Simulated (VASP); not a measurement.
**Dielectric calculation, with input and output: In₂Si₂O₇ (part 1 of 2)**

The run: dielectric calculation of In₂Si₂O₇ (C2/m, 11 atoms in the cell). Method and program: Kohn-Sham DFT of a periodic cell, PBE, VASP PAW PBE potentials, recommended, no spin polarisation (VASP 6.6.1).

The structure derives from an entry of the Crystallography Open Database. It belongs to a series of runs on one base structure; here: grid = ENCUT=460 k=3x3x3 EDIFF=1e-08 PREC=Accurate LREAL=False SIGMA=0.01.

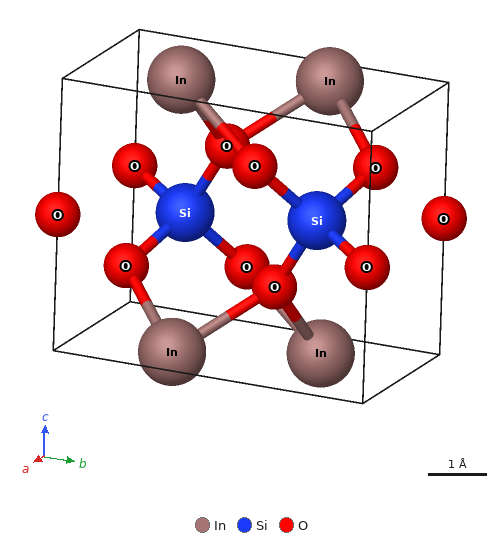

The structure as given in the input (ball-and-stick view of the cell of the calculation, seen slightly off an axis). Near neighbours in the crystal (not all of them lie inside the picture): In has 6 O at 2.11 to 2.25 Å; Si has 4 O at 1.61 to 1.64 Å; O has 2 In at 2.11 to 2.25 Å and 1 Si at 1.62 to 1.64 Å; O has 2 Si at 1.61 Å.

Summary

```csv
quantity,value
outcome,converged
space group (tolerance 0.01 Å),C2/m (12)
electrons treated,76
Fermi energy of the self-consistent step,4.083 eV
gap on the k-point mesh,3.11 eV
"ε∞ (xx, yy, zz)","3.56, 3.38, 3.26"
hardware,"1 thread of Intel Xeon (Emerald Rapids), 450 GiB of memory available, shared host"
wall time,9.5 min
peak memory,0.33 GiB
```

Remarks

Settings chosen away from the usual ones: grid = ENCUT=460 k=3x3x3 EDIFF=1e-08 PREC=Accurate LREAL=False SIGMA=0.01. The settings depart from the standard set-up of this series, which can bear on the numbers.

INCAR
```
SYSTEM = In2Si2O7
  PREC = Accurate
  ENCUT = 460
  EDIFF = 1E-8
  ISMEAR = 0
  SIGMA = 0.01
  LREAL = .False.
  LASPH = .True.
  NELM = 100
  ALGO = Normal
  ISIF = 2
  LWAVE = .False.
  LCHARG = .False.
  GGA = PE
  LEPSILON = .True.
```

KPOINTS
```
Automatic mesh
0
Gamma
  3 3 3
  0 0 0
```

POSCAR
```
In2Si2O7
1.0
    3.3130000000     -4.3020000000      0.0000000000
    3.3130000000      4.3020000000      0.0000000000
   -1.0540412082      0.0000000000      4.5874661995
In Si O
2 2 7
Direct
    0.3077100000      0.6922900000      0.0000000000
    0.6922900000      0.3077100000      0.0000000000
    0.7797000000      0.7797000000      0.5899000000
    0.2203000000      0.2203000000      0.4101000000
    0.3912000000      0.0784000000      0.2183000000
    0.9216000000      0.6088000000      0.7817000000
    0.6088000000      0.9216000000      0.7817000000
    0.0784000000      0.3912000000      0.2183000000
    0.6098000000      0.6098000000      0.2823000000
    0.3902000000      0.3902000000      0.7177000000
    0.0000000000      0.0000000000      0.5000000000
```

Run as:
```bash
cat potpaw_PBE.64/In_d/POTCAR potpaw_PBE.64/Si/POTCAR potpaw_PBE.64/O/POTCAR > POTCAR
mpirun -np 1 vasp_std > vasp.out
```

OSZICAR
```
N       E                     dE             d eps       ncg     rms          rms(c)
DAV:   1     0.961567990082E+03    0.96157E+03   -0.34900E+04   924   0.190E+03
DAV:   2     0.712153883088E+02   -0.89035E+03   -0.85792E+03  1006   0.536E+02
DAV:   3    -0.786523477019E+02   -0.14987E+03   -0.14742E+03  1028   0.222E+02
DAV:   4    -0.868087591437E+02   -0.81564E+01   -0.81033E+01  1184   0.575E+01
DAV:   5    -0.870656500620E+02   -0.25689E+00   -0.25646E+00  1144   0.968E+00    0.261E+01
DAV:   6    -0.749916319316E+02    0.12074E+02   -0.48432E+01  1496   0.736E+01    0.166E+01
DAV:   7    -0.752329321226E+02   -0.24130E+00   -0.43879E+00  1048   0.110E+01    0.544E+00
DAV:   8    -0.751960103971E+02    0.36922E-01   -0.26330E-01  1251   0.362E+00    0.298E+00
DAV:   9    -0.751975329516E+02   -0.15226E-02   -0.72814E-02  1352   0.270E+00    0.446E-01
DAV:  10    -0.751991227556E+02   -0.15898E-02   -0.11507E-02  1254   0.900E-01    0.410E-01
[... 146 further cycles ...]
RMM:  10    -0.883270865964E+00   -0.33372E-04   -0.16657E-06  1663   0.618E-03    0.239E-02
RMM:  11    -0.883269864156E+00    0.10018E-05   -0.56151E-06  1739   0.263E-03    0.219E-02
RMM:  12    -0.883268697271E+00    0.11669E-05   -0.44833E-06  1764   0.152E-03    0.168E-02
RMM:  13    -0.883265457765E+00    0.32395E-05   -0.55088E-06  1736   0.157E-03    0.984E-03
RMM:  14    -0.883266278005E+00   -0.82024E-06   -0.63624E-06  1830   0.104E-03    0.612E-03
RMM:  15    -0.883263833696E+00    0.24443E-05   -0.64157E-06  1872   0.920E-04    0.401E-03
RMM:  16    -0.883262441275E+00    0.13924E-05   -0.58283E-06  1900   0.938E-04    0.162E-03
RMM:  17    -0.883261585036E+00    0.85624E-06   -0.65971E-06  1912   0.814E-04    0.117E-04
RMM:  18    -0.883261403200E+00    0.18184E-06   -0.65167E-06  1760   0.735E-04    0.390E-05
RMM:  19    -0.883261132557E+00    0.27064E-06   -0.60294E-06  1753   0.714E-04    0.613E-06
```

Parts of OUTCAR
```
SYSTEM = In2Si2O7
   PREC = Accurate
   ENCUT = 460
   EDIFF = 1E-8
   ISMEAR = 0
   LREAL = .False.
   LASPH = .True.
   NELM = 100
   ISIF = 2
   GGA = PE
   LEPSILON = .True.

 Found     10 irreducible k-points:

 Following reciprocal coordinates:
            Coordinates               Weight
  0.000000  0.000000  0.000000      1.000000
  0.333333  0.000000  0.000000      4.000000
  0.333333  0.333333  0.000000      2.000000
 -0.333333  0.333333  0.000000      2.000000
  0.000000  0.000000  0.333333      2.000000
  0.333333  0.000000  0.333333      4.000000
   k-points           NKPTS =     10   k-points in BZ     NKDIM =     10   number of bands    NBANDS=     45
   number of dos      NEDOS =    301   number of ions     NIONS =     11
   total plane-waves  NPLWV =  57600
   dimension x,y,z NGX =    40 NGY =   40 NGZ =   36
   dimension x,y,z NGXF=    80 NGYF=   80 NGZF=   72
   ions per type =               2   2   7
   NGX,Y,Z   is equivalent  to a cutoff of  12.25, 12.25, 12.71 a.u.
   NGXF,Y,Z  is equivalent  to a cutoff of  24.49, 24.49, 25.43 a.u.
 SYSTEM =  In2Si2O7
   PREC   = accura    normal or accurate (medium, high low for compatibility)
   ISTART =      0    job   : 0-new  1-cont  2-samecut
   ICHARG =      2    charge: 1-file 2-atom 10-const
   ISPIN  =      1    spin polarized calculation?
   LNONCOLLINEAR =      F non collinear calculations
   LSORBIT =      F    spin-orbit coupling
   LASPH  =      T    aspherical Exc in radial PAW
   ENCUT  =  460.0 eV  33.81 Ry    5.81 a.u.   9.50  9.50  8.23*2*pi/ulx,y,z
   NELM   =    100;   NELMIN=  2; NELMDL= -5     # of ELM steps
   EDIFF  = 0.1E-07   stopping-criterion for ELM
   LREAL  =      F    real-space projection
   EDIFFG = 0.1E-06   stopping-criterion for IOM
   NSW    =      0    number of steps for IOM
   IBRION =     -1    ionic relax: 0-MD 1-quasi-New 2-CG
   NFREE  =      0    steps in history (QN), initial steepest desc. (CG)
   ISIF   =      2    stress and relaxation
   ISYM   =      2    0-nonsym 1-usesym 2-fastsym
   POTIM  = 0.5000    time-step for ionic-motion
   TEBEG  =    0.0;   TEEND  =   0.0 temperature during run
   PSTRESS=    0.0 pullay stress
   NELECT =      76.0000    total number of electrons
   NUPDOWN=      -1.0000    fix difference up-down
   EMIN   =  10.00;   EMAX   =-10.00  energy-range for DOS
   EFERMI =   0.00;   METHOD = LEGACY
   ISMEAR =     0;   SIGMA  =   0.01  broadening in eV -4-tet -1-fermi 0-gaus
   EFERMI_NEDOS =   21; number of points for ismear=-14 and -15
   IALGO  =     38    algorithm
   IMIX   =      4    mixing-type and parameters
     AMIX     =   0.40;   BMIX     =  1.00
     AMIX_MAG =   1.60;   BMIX_MAG =  1.00
  volume/ion in A,a.u.               =      11.89        80.22
  Fermi-wavevector in a.u.,A,eV,Ry     =   1.366201  2.581745 25.395328  1.866504
  Thomas-Fermi vector in A             =   2.492362
   LORBIT       =      0    0 simple, 1 ext, 2 COOP (PROOUT), +10 PAW based schemes
   GGA     = PE    functional components
   LHFCALC =     F    Hartree Fock is set to
   AEXX    =    0.0000 exact exchange contribution
   IVDW    =     0    specifies the selected vdW correction
   LEPSILON=     T    determine dielectric tensor
   LRPA    =     F    only Hartree local field effects (RPA)
 non-spin polarized calculation
 Gauss-broadening in eV      SIGMA  =   0.01
  energy-cutoff  :      460.00
  volume of cell :      130.77
 maximum number of plane-waves:      2937
 NGX is ok and might be reduce to    40
   NGX = 19   NGY = 19   NGZ = 17

--------------------------------------- Ionic step        1  -------------------------------------------

 number of electron      76.0000017 magnetization

 E-fermi :   4.0832     XC(G=0): -10.5155     alpha+bet :-12.8465

 val. band max:        4.0296606331   @ k =   0.0000   0.0000   0.0000
 cond. band min:       7.1374893242   @ k =   0.0000   0.0000   0.0000
 fundamental gap:      3.1078286910
 Fermi energy:         4.0831636463

 k-point     1 :       0.0000    0.0000    0.0000
  band No.  band energies     occupation
      1     -15.0466      2.00000
      2     -13.7303      2.00000
      3     -13.4951      2.00000
      4     -13.1253      2.00000
      5     -13.0041      2.00000
      6     -12.9381      2.00000
      7     -12.8970      2.00000
      8      -8.2011      2.00000
      9      -8.0588      2.00000
     10      -8.0548      2.00000
     11      -8.0411      2.00000
     12      -8.0052      2.00000
     13      -7.9942      2.00000
     14      -7.9549      2.00000
     15      -7.9035      2.00000
     16      -7.8767      2.00000
     17      -7.7167      2.00000
     18      -3.2687      2.00000
     19      -2.8494      2.00000
     20      -1.4025      2.00000
     21      -0.4209      2.00000
     22      -0.3744      2.00000
     23       0.0354      2.00000
     24       0.5401      2.00000
     25       0.5494      2.00000
     26       1.1903      2.00000
     27       1.3285      2.00000
     28       1.3824      2.00000
     29       2.1834      2.00000
     30       2.1861      2.00000
     31       2.5071      2.00000
     32       2.7696      2.00000
     33       2.8319      2.00000
     34       3.0561      2.00000
     35       3.2594      2.00000
     36       3.5349      2.00000
     37       3.6417      2.00000
     38       4.0297      2.00000
     39       7.1375      0.00000
     40      10.5623      0.00000
     41      12.0255      0.00000
     42      12.5757      0.00000
     43      12.7116      0.00000
     44      14.4604      0.00000
     45      14.4937      0.00000

 k-point     2 :       0.3333    0.0000    0.0000
  band No.  band energies     occupation
      1     -14.8344      2.00000
      2     -14.1803      2.00000
      3     -13.2682      2.00000
      4     -13.1212      2.00000
      5     -13.0425      2.00000
      6     -12.9247      2.00000
      7     -12.9088      2.00000
      8      -8.1997      2.00000
      9      -8.1466      2.00000
     10      -8.0962      2.00000
     11      -8.0641      2.00000
     12      -8.0514      2.00000
     13      -7.9441      2.00000
     14      -7.9035      2.00000
     15      -7.8781      2.00000
     16      -7.7574      2.00000
     17      -7.6706      2.00000
     18      -3.7319      2.00000
     19      -2.2073      2.00000
     20      -1.2952      2.00000
     21      -0.4919      2.00000
     22      -0.3823      2.00000
     23      -0.0986      2.00000
     24       0.4736      2.00000
     25       0.5499      2.00000
     26       1.0819      2.00000
     27       1.3429      2.00000
     28       1.6064      2.00000
     29       1.9109      2.00000
     30       2.0858      2.00000
     31       2.3137      2.00000
     32       2.7426      2.00000
     33       2.7696      2.00000
     34       3.2180      2.00000
     35       3.3961      2.00000
     36       3.4785      2.00000
     37       3.6327      2.00000
     38       3.9195      2.00000
     39       8.4203      0.00000
     40      10.1054      0.00000
     41      11.9564      0.00000
     42      12.5865      0.00000
     43      13.1030      0.00000
     44      13.3783      0.00000
     45      14.2299      0.00000

 k-point     3 :       0.3333    0.3333    0.0000
  band No.  band energies     occupation
      1     -14.6912      2.00000
      2     -14.2568      2.00000
      3     -13.2858      2.00000
      4     -13.1961      2.00000
      5     -13.0632      2.00000
      6     -13.0280      2.00000
      7     -12.8190      2.00000
      8      -8.2072      2.00000
      9      -8.1566      2.00000
     10      -8.1210      2.00000
     11      -8.0750      2.00000
     12      -8.0491      2.00000
     13      -7.9258      2.00000
     14      -7.8906      2.00000
     15      -7.8485      2.00000
     16      -7.7499      2.00000
     17      -7.5943      2.00000
     18      -3.8395      2.00000
     19      -1.4713      2.00000
     20      -1.2394      2.00000
     21      -1.0978      2.00000
     22      -0.4847      2.00000
     23       0.2370      2.00000
     24       0.2572      2.00000
     25       0.3520      2.00000
     26       0.6602      2.00000
     27       1.3990      2.00000
     28       1.5712      2.00000
     29       1.6523      2.00000
     30       2.1767      2.00000
     31       2.6045      2.00000
     32       2.8509      2.00000
     33       2.9661      2.00000
     34       3.3374      2.00000
     35       3.3754      2.00000
     36       3.4635      2.00000
     37       3.6632      2.00000
     38       3.8163      2.00000
     39       9.4442      0.00000
     40       9.8416      0.00000
     41      11.6996      0.00000
     42      12.4811      0.00000
     43      12.8316      0.00000
     44      13.2518      0.00000
     45      14.3551      0.00000
```
